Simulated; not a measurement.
# Angle-resolved view of monolayer SrIF, part 2 of 4

How far below the vacuum do the levels of monolayer SrIF lie, and where along the normal do they sit?

DFT, PBEsol, plane-wave PAW, default files, scalar-relativistic (the session's first sound run).

So far, ionisation potential, upper face (eV): step 3 (relaxing the atoms) 6.71.

### Step 4. Layer-resolved bands, DOS and potential

The main run: bands along the zone's path, the projected DOS and the planar potential.

Contents of input.yaml:

```yaml
crystal:
  lattice:
    - [4.1284458058, 0.0, 0.0]
    - [0.0, 4.1284458058, 0.0]
    - [0.0, 0.0, 20.8657549463]
  atoms:
    - { symbol: I, position: [0.0, 0.5, 0.6434056259] }
    - { symbol: Sr, position: [0.5, 0.0, 0.5646012442] }
    - { symbol: F, position: [0.0, 0.0, 0.5] }
    - { symbol: F, position: [0.5, 0.5, 0.5] }
    - { symbol: Sr, position: [0.0, 0.5, 0.4353987558] }
    - { symbol: I, position: [0.5, 0.0, 0.3565943741] }
kpoints:
  mp_grid: { grid: [6, 6, 1] }
scf:
  occupations: { method: fermi_dirac, width: 0.02 }
  n_extra_bands: 10
hamiltonian:
  xc: pbesol
  pseudopotentials: { kind: paw }
output:
  forces: true
  write_potential: true
  volumetric_format: []
  efg: { contact_densities: true }
  dos:
    projected: true
    de: 0.05
    e_range: [-30, 12]
    method: { smearing: { sigma: 0.12, scheme: gaussian } }
  eigenstates:
    kpoints:
      - [0.5, 0.5, 0.0]
      - [0.475, 0.475, 0.0]
      - [0.45, 0.45, 0.0]
      - [0.425, 0.425, 0.0]
      - [0.4, 0.4, 0.0]
      - [0.375, 0.375, 0.0]
      # [... 40 more points ...]
      - [0.5, 0.42857143, 0.0]
      - [0.5, 0.46428571, 0.0]
    e_range: [-8.0, 6.0]
    unfold:
      supercell_matrix: [[1, 0, 0], [0, 1, 0], [0, 0, 1]]
      layers:
        axis: 3
        edges: [0.164893, 0.444776, 0.444876, 0.555124, 0.555224, 0.835107]
```

On the command line:

```
> dft run input.yaml --threads 2 --pin off --max-ram 6144MiB --backend cpu --events-out ev --progress --plain --runs-dir out
```

Numbers of over 12 decimals in the logs are rounded to 6 here.

What it wrote:

```text
[...]
Sr, I: output.efg is read without spin–orbit coupling, which moves field gradients at and beside such atoms by some per cent and up to a factor of two; PAW files take it under magnetization.noncollinear and magnetization.spin_orbit
[...]
Crystal: 6 atoms, lattice volume = 355.637 Å³
Basis set: ecut = 420 eV, 6901 PW (Γ), exchange–correlation on 60×60×288 points (8 copies of the dense FFT grid, shifted against one another)
Bands: 44, of which v1, the nominal top of the filled ones, is band 34 counted from 1 (33 counted from 0)
Symmetry: 16 space group operations
[...]
k-points: 10 of 36
[...]
SCF iter   1: F=—  HF=-23461.472693 eV  |F-HF|=—  |Δ(HF+E_count)|=         —  Δρ=5.01e-3  dr2=6.16e-2  ethr=1.77e-3  ⟨swp⟩=15.5  Hψ=3048  notcnv=0  defer=1
[...]
SCF iter   8: F=-23461.461597 eV  HF=-23461.461597 eV  |F-HF|=4.26e-9  |Δ(HF+E_count)|=   1.71e-7  Δρ=5.61e-7  dr2=9.44e-10  ethr=3.44e-11  ⟨swp⟩=13.2  Hψ=3204  notcnv=0
SCF 1 converged in 8 iterations: F = -23461.461597 eV  dr2 = 9.44e-10
[...]
NSCF: frozen V_eff on 48 k-points
[...]
SCF converged after 8 iterations
an eigenvalue changed by more than its tolerance at an iteration that met the thresholds in force, so the SCF went on 1 time: the last check found none over its tolerance
Free energy (F): -23461.461597 eV
[...]
Internal energy: -23461.461597 eV  (E = F + TS)
E sigma→0 (E₀):  -23461.461597 eV
Fermi energy:    1.096678 eV
[...]
--- Forces (eV/Å), atoms counted from 1 ---
  atom   1  I      0.00000000    -0.00000000     0.07445723
  atom   2  Sr     0.00000000     0.00000000     0.04018649
  atom   3  F     -0.00000000     0.00000000     0.00000000
  atom   4  F     -0.00000000     0.00000000     0.00000000
  atom   5  Sr     0.00000000     0.00000000    -0.04018649
  atom   6  I      0.00000000     0.00000000    -0.07445723
  max |Σ_I F_I| component: 1.51e-28 eV/Å
--- PAW observables at the nuclei: V_zz in 10²¹ V/m², potentials from the cell's mean, atoms counted from 1 ---
  atom   1  I  V_zz =    -5.490045   η = 0.0000   by run symmetry: allowed
            electrostatic potential = -8880.616931 V   contact ρ = 1601669.821512 e/Å³
  atom   2  Sr V_zz =    +3.047713   η = 0.0000   by run symmetry: allowed
            electrostatic potential = -5500.550131 V   contact ρ = 400380.425633 e/Å³
  atom   3  F  V_zz =    +0.198269   η = 0.0000   by run symmetry: allowed
            electrostatic potential = -730.242660 V   contact ρ = 3109.147582 e/Å³
  atom   4  F  V_zz =    +0.198269   η = 0.0000   by run symmetry: allowed
            electrostatic potential = -730.242660 V   contact ρ = 3109.147582 e/Å³
  atom   5  Sr V_zz =    +3.047713   η = 0.0000   by run symmetry: allowed
            electrostatic potential = -5500.550131 V   contact ρ = 400380.425633 e/Å³
  atom   6  I  V_zz =    -5.490045   η = 0.0000   by run symmetry: allowed
            electrostatic potential = -8880.616931 V   contact ρ = 1601669.821512 e/Å³
--- Band table (eV; the first three rows and the last of 10) ---
  k-point 0: bands = [... 30 lower, -1.2449, -1.2449, -1.2155, -1.2155, 3.3144, 3.5398, 3.8504, 4.1548, ... 6 higher]
  k-point 1: bands = [... 30 lower, -1.8443, -1.7903, -1.2308, -1.1984, 3.6863, 4.0264, 4.3576, 4.6034, ... 6 higher]
  k-point 2: bands = [... 30 lower, -1.9312, -1.8360, -1.1963, -1.1688, 4.0421, 4.1927, 4.8296, 4.9751, ... 6 higher]
  k-point 9: bands = [... 30 lower, -2.8619, -2.8619, -1.7392, -1.7392, 3.9338, 3.9338, 5.4428, 5.4428, ... 6 higher]
```

Run time: 30 s. Hardware: 2 threads of Arm Neoverse V1, shared host; peak memory 0.81 GiB.

This step gave:

```yaml
free_energy: -23461.4616 eV
zero_of_energy: valence-band maximum
share_of_occupied_states_in_no_projected_shell: 0.0109 of the occupied states in the window
```

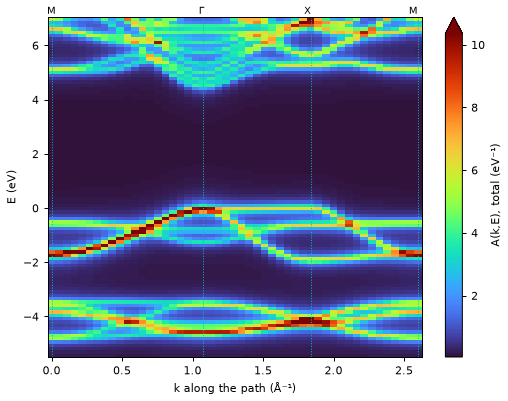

A(k,E), total over k along the path and E. Zero: valence-band maximum.

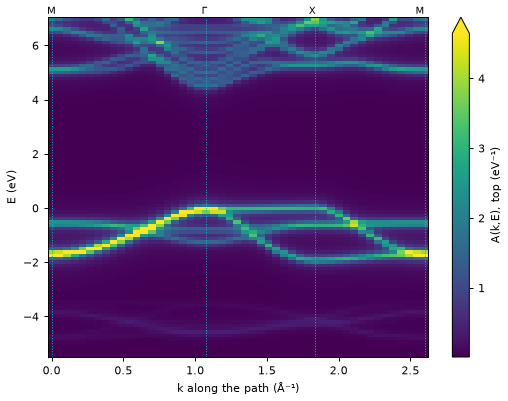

A(k,E), top over k along the path and E. Zero: valence-band maximum.

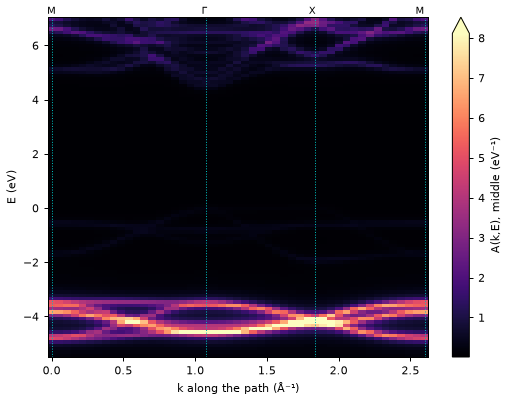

A(k,E), middle over k along the path and E. Zero: valence-band maximum.

Peaks of A(k,E) at the labelled points: for each region the eleven nearest the zero at most, each over 6 % of that point's highest, and the highest may be left out; weight and spread sum the levels within three half widths or 0.3 eV, so near peaks share levels. Peaks of the spectral function, the first 40 of 71 rows:

```csv
point,weight on,E (eV),A (1/eV),weight near the peak,rms spread of levels (eV)
M,total,-4.78,6.47,2,0
M,total,-3.84,7.022,2,0
M,total,-3.54,7.019,2,0
M,total,-1.7,12.76,4,0.006
M,total,-0.58,6.478,2,0
M,total,5.1,6.435,2,0
M,total,6.6,6.875,2,0
M,total,7.06,8.283,4,0.092
M,top,-1.7,6.197,1.949,0.006
M,top,-0.58,3.007,0.93,0
M,top,5.1,2.86,0.892,0
M,top,6.6,2.124,0.611,0
M,top,7.06,2.736,1.433,0.091
M,middle,-4.78,6.068,1.881,0
M,middle,-3.84,6.522,1.856,0
M,middle,-3.54,6.862,1.979,0
M,middle,-0.58,0.463,0.139,0
M,middle,5.1,0.713,0.216,0
M,middle,6.6,2.616,0.774,0
M,middle,7.04,2.804,1.13,0.087
Γ,total,-4.58,9.457,4,0.125
Γ,total,-4.32,4.401,3,0.127
Γ,total,-3.54,6.507,2,0
Γ,total,-1.26,3.456,1,0
Γ,total,-0.82,3.577,1,0
Γ,total,-0.06,12.51,4,0.015
Γ,total,4.48,3.931,2,0.113
Γ,total,4.7,4.171,2,0.113
Γ,total,5.02,4.015,2,0.152
Γ,total,5.32,3.88,1,0
Γ,total,5.76,3.785,1,0
Γ,top,-4.6,0.411,0.168,0.125
Γ,top,-1.26,1.612,0.471,0
Γ,top,-0.82,1.588,0.442,0
Γ,top,-0.06,6.131,1.964,0.015
Γ,top,4.48,1.671,0.826,0.113
Γ,top,4.7,1.67,0.826,0.113
Γ,top,5.02,1.675,0.854,0.152
Γ,top,5.32,1.654,0.434,0
Γ,top,5.76,1.401,0.369,0
```

The DOS has structure finer than the step of the table below, so its rows give means over 2.5 eV, whole bins alone (the curve runs from -24.5 to 6.64 eV). Peaks (eV: height): total -22.56: 12.7, -15.26: 32.2, -4.26: 13.1, -0.66: 18.3; F 2p -4.26: 12.2, -3.56: 7.68; I 5p -1.46: 7.04, -0.66: 17.2, -0.06: 5.23; I 5s -10.66: 10.9; Sr 5s -22.56: 0.565, -10.86: 0.432, 5.14: 1.28, 6.14: 1.43.

* holds the states left over by the projection beside any projected weight of its own. Table of DOS by E, zero at the valence-band maximum; means over each step; 7 of 9 lines; values in states/eV/cell:

```csv
E (eV),total,F 2p,I 5p,I 5s,Sr 5s,Sr 4d*,Sr 5p
-22.5,1.60,6.2e-4,8.9e-4,3.5e-4,0.0567,0,0
-20.0,0,0,0,0,0,0,0
-17.5,0,0,0,0,0,0,0
-15.0,4.80,0.0647,0.0212,0.0183,0.00751,0,0
-12.5,2.4e-4,0,0,2.1e-4,2.6e-5,0,3.9e-6
-10.0,1.60,0.00138,0.00286,1.51,0.0569,0.00220,0.0230
-7.5,0,0,0,0,0,0,0
-5.0,3.89,3.61,0.0619,0.00696,0.0713,0.0836,0.0553
-2.5,2.47,0.917,1.41,0.00422,0.0715,0.0393,0.0199
0.0,3.24,0.0619,3.05,0.00899,0.0404,0.0660,0.0114
2.5,0,0,0,0,0,0,0
5.0,2.98,0.0246,0.0519,0.0225,0.416,2.44,0.00243
```

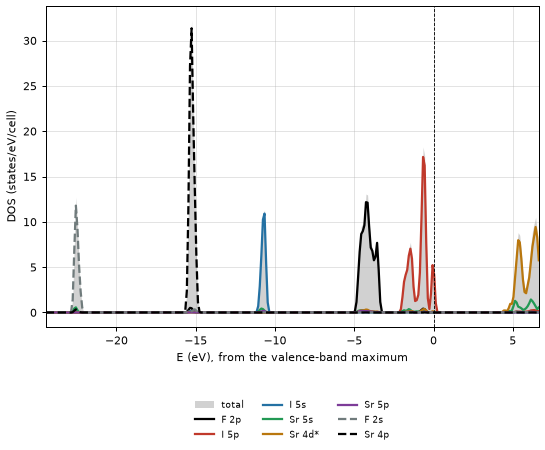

DOS, plotted against E.

This run's widths, added to any smearing of the DOS itself: Gaussian 0.15 eV, Lorentzian 0.05 eV plus 0.08 an eV of depth. Intensity against binding energy, zero at the valence-band maximum; values in % of the maximum within 13 eV:

```csv
binding energy (eV),21.2 eV,150 eV,1253.6 eV,1486.7 eV,5414.7 eV
0.0,29.2,4.20,29.2,29.2,29.1
2.5,2.58,4.08,2.22,2.11,1.84
5.0,7.02,22.4,3.08,2.53,1.25
7.5,0.291,1.19,1.47,1.42,1.35
10.0,-,3.26,10.1,10.1,13.7
12.5,-,1.78,7.45,7.19,6.03
15.0,-,15.4,90.0,85.8,53.3
17.5,-,2.12,8.86,8.40,5.22
20.0,-,2.97,4.78,4.37,2.44
22.5,-,21.2,23.7,21.1,10.4
```

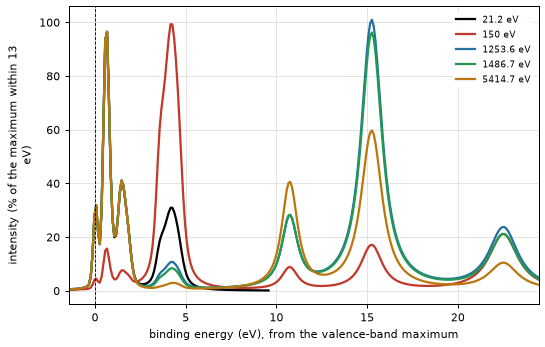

Intensity, plotted against binding energy.

Maxima picked by a test of local sharpness, so broad peaks and shoulders can be missing; peaks within 0.45 eV of a curve's cut are left out. Valence peaks, by row:

```csv
photon energy (eV),binding energy (eV),height (% of the maximum within 13 eV),main shell,its share (%)
21.2,4.237,31.15,F 2p,92.54
21.2,1.487,41.02,I 5p,96.42
21.2,0.6371,100,I 5p,97.08
21.2,0.0371,33,I 5p,97.39
150,22.49,21.23,F 2s,98.62
150,15.24,17.18,Sr 4p,86.19
150,10.74,8.875,I 5s,90.83
150,4.187,100,F 2p,99.23
150,1.487,7.72,I 5p,56.69
150,0.6371,16.19,I 5p,66.33
150,0.0371,4.677,I 5p,76.05
1254,22.49,23.81,F 2s,93.66
1254,15.24,101.1,Sr 4p,97.99
1254,10.74,28.3,I 5s,91.13
1254,4.237,10.83,F 2p,74.68
1254,1.487,41.44,I 5p,96.18
1254,0.6371,100,I 5p,97.81
1254,0.0371,33.02,I 5p,98.07
1487,22.49,21.18,F 2s,93.17
1487,15.24,96.34,Sr 4p,98.05
1487,10.74,28.48,I 5s,91.63
1487,4.237,8.439,F 2p,68.93
1487,1.487,41.4,I 5p,96.52
1487,0.6371,100,I 5p,98.07
1487,0.0371,33.02,I 5p,98.33
5415,22.49,10.48,F 2s,90.47
5415,15.24,59.8,Sr 4p,97.44
5415,10.74,40.81,I 5s,96.15
5415,1.487,41.39,I 5p,97.06
5415,0.6371,100,I 5p,98.6
5415,0.0371,32.93,I 5p,99.14
```

From the valence-band maximum. The planar mean, electrostatic potential by z:

```csv
z (Å),"planar mean, electrostatic potential (eV)"
0,6.71
1,6.71
2,6.71
3,6.71
4,6.71
5,6.68
6,6.02
7,0.706
8,-1.67
9,-10.2
10,-1.88
11,-1.17
12,-9.04
13,-1.23
14,1.10
15,6.25
16,6.69
17,6.71
18,6.71
19,6.71
20,6.71
```

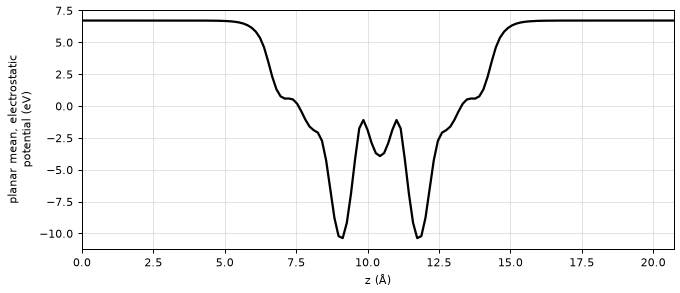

Planar mean, electrostatic potential, plotted against z.

The intensity has structure finer than the step of the table below, so its rows give means over 2 eV, whole bins alone (the curve runs from -24.5 to 1.44 eV). Peaks (eV: height): F K -4.2: 99.9; F K, E along x -4.2: 88.0; F K, E along y -4.2: 88.0; F K, E along z -4.2: 124.

Shapes are the site's partial DOS without matrix elements, which overweights lines from ligand s bands. Table of intensity by emission energy less the core level's binding energy, zero at the valence-band maximum; means over each step; values in % of the unpolarised maximum:

```csv
emission energy less the core level's binding energy (eV),F K,"F K, E along x","F K, E along y","F K, E along z"
-22,0.0659,0.0686,0.0686,0.0606
-20,0.0884,0.0900,0.0900,0.0852
-18,0.166,0.169,0.169,0.158
-16,0.722,0.746,0.746,0.673
-14,0.512,0.523,0.523,0.488
-12,0.313,0.315,0.315,0.310
-10,0.494,0.496,0.496,0.489
-8,1.14,1.15,1.15,1.12
-6,8.60,9.19,9.19,7.41
-4,67.8,67.2,67.2,69.0
-2,6.15,6.25,6.25,5.95
0,1.93,1.71,1.71,2.37
```

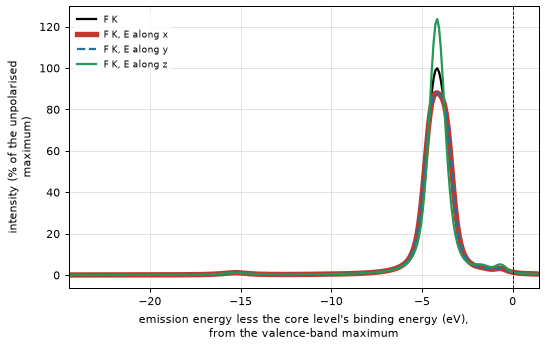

Intensity, plotted against emission energy less the core level's binding energy.

Window up to 6.6 eV. Shell moments, by row:

```csv
element,shell,occupied states an atom,centre of occupied part (eV),rms width of occupied part (eV),centre up to the window's top (eV),rms width up to the window's top (eV)
I,5s,1.939,-10.68,1.131,-10.38,2.473
I,5p,5.683,-1.014,1.249,-0.8708,1.59
Sr,5s,0.3805,-8.158,7.851,0.9224,8.144
Sr,4p,5.853,-15.31,0.6639,-15.31,0.6639
Sr,5p,0.1371,-4.913,3.283,-4.573,3.744
F,2s,1.94,-22.2,1.9,-21.72,4.097
F,2p,5.823,-4.23,1.46,-4.148,1.712
Sr,4d*,0.2389,-2.633,1.945,5.533,1.915
```

Recipe: projected DOS times atomic cross section and asymmetry factor (linear light, 0° from the polarisation), occupied states only, Fermi edge at 300 K, a Lorentzian width of 0.05 eV growing by 0.08 eV per eV of binding energy, and a resolution of 0.15 eV. Each atom is damped by exp[−depth/(λ cos θ)], θ = 30° from the normal, λ from the universal curve. Curves are cut 10 eV under the photon energy, above any shell that the free atom's threshold puts out of reach, or at the lower edge of the window: 9.6 eV at 21.2 eV, 24.5 eV at 150 eV, 24.5 eV at 1253.6 eV, 24.5 eV at 1486.7 eV and 24.5 eV at 5414.7 eV. A star in tables and legends marks shells that hold the states left over by the projection (1.1 % of the filled ones), a stand-in for orbitals that the files don't project on. Matrix elements of the solid and inelastic losses aren't modelled, nor non-dipole terms, which matter above 3 keV.

How the area divides among the shells (%):

```csv
shell,21.2 eV,150 eV,1253.6 eV,1486.7 eV,5414.7 eV
I 5s,0.0,4.9,9.8,10.4,20.5
I 5p,65.7,3.7,21.1,22.2,29.1
Sr 4p,0.0,11.8,49.9,50.0,40.3
F 2s,0.0,23.1,15.6,14.5,9.1
F 2p,32.2,56.1,2.9,2.2,0.3
Sr 4d*,2.1,0.3,0.3,0.2,0.0
```

Cross sections used, in Mb an electron:

```csv
shell,21.2 eV,150 eV,1253.6 eV,1486.7 eV,5414.7 eV
I 5s,-,0.030,0.0013,9.6e-4,8.5e-5
I 5p,1.9,0.016,0.0010,7.5e-4,4.8e-5
Sr 4p,-,0.046,0.0025,0.0018,7.3e-5
F 2s,-,0.17,0.0022,0.0014,4.0e-5
F 2p,2.0,0.16,2.3e-4,1.3e-4,1.0e-6
Sr 4d*,2.5,0.028,4.0e-4,2.4e-4,2.6e-6
```

Regions along c: top from 11.6 to 17.4 Å, middle from 9.3 to 11.6 Å. The top region's edge passes close to a layer, so the weights are only a guide.

States with weight above 0.08 nearest the zero at M of the zone, within the window kept, -4.8 to 7.1 eV (levels that the program groups as degenerate share a row):

```csv
E (eV),"weight, total","weight, top","weight, middle"
-4.77,2.00,0.06,1.88
-3.85,2.00,0.07,1.86
-3.53,2.00,0.01,1.98
-1.71,2.00,0.98,0.04
-1.70,2.00,0.97,0.06
-0.57,2.00,0.93,0.14
5.10,2.00,0.89,0.22
6.61,2.00,0.61,0.77
7.05,2.00,0.62,0.75
```

States with weight above 0.08 nearest the zero at Γ of the zone, within the window kept, -4.8 to 7.1 eV (levels that the program groups as degenerate share a row):

```csv
E (eV),"weight, total","weight, top","weight, middle"
-4.62,1.00,0.07,0.86
-4.57,2.00,0.06,1.88
-4.30,1.00,0.04,0.92
-3.54,2.00,0.03,1.94
-1.26,1.00,0.47,0.06
-0.81,1.00,0.44,0.12
-0.08,2.00,0.99,0.03
-0.05,2.00,0.98,0.04
4.48,1.00,0.43,0.14
4.71,1.00,0.39,0.20
```

States with weight above 0.08 nearest the zero at X of the zone, within the window kept, -4.8 to 7.1 eV (levels that the program groups as degenerate share a row):

```csv
E (eV),"weight, total","weight, top","weight, middle"
-4.29,2.00,0.08,1.83
-4.15,2.00,0.05,1.91
-4.07,2.00,0.08,1.84
-1.92,2.00,0.93,0.14
-0.62,2.00,0.95,0.10
0.00,2.00,0.98,0.03
5.29,2.00,0.80,0.41
5.67,2.00,0.75,0.49
6.76,2.00,0.61,0.76
6.90,2.00,0.67,0.67
```

The largest force component on a free atom is 0.074 eV/Å. The relaxation held a dispersion term that this run leaves out, so the two needn't agree; the term doesn't enter the levels.

(Continued in part 3 of 4.)

[Logs are printed without paths, hosts, clocks, repeated set-up lines and the standing remarks that a program may print on its own settings, such as how far it seeks lower states.]

[Hosts, paths, dates, database ids (printed as entryN), source tags and the programs' standing remarks are cut or masked in the printed files.]

[Maps of the electrostatic potential energy from the program leave out the sawtooth potential of an applied field or a dipole correction, so their vacuum need not be flat; work functions include it.]
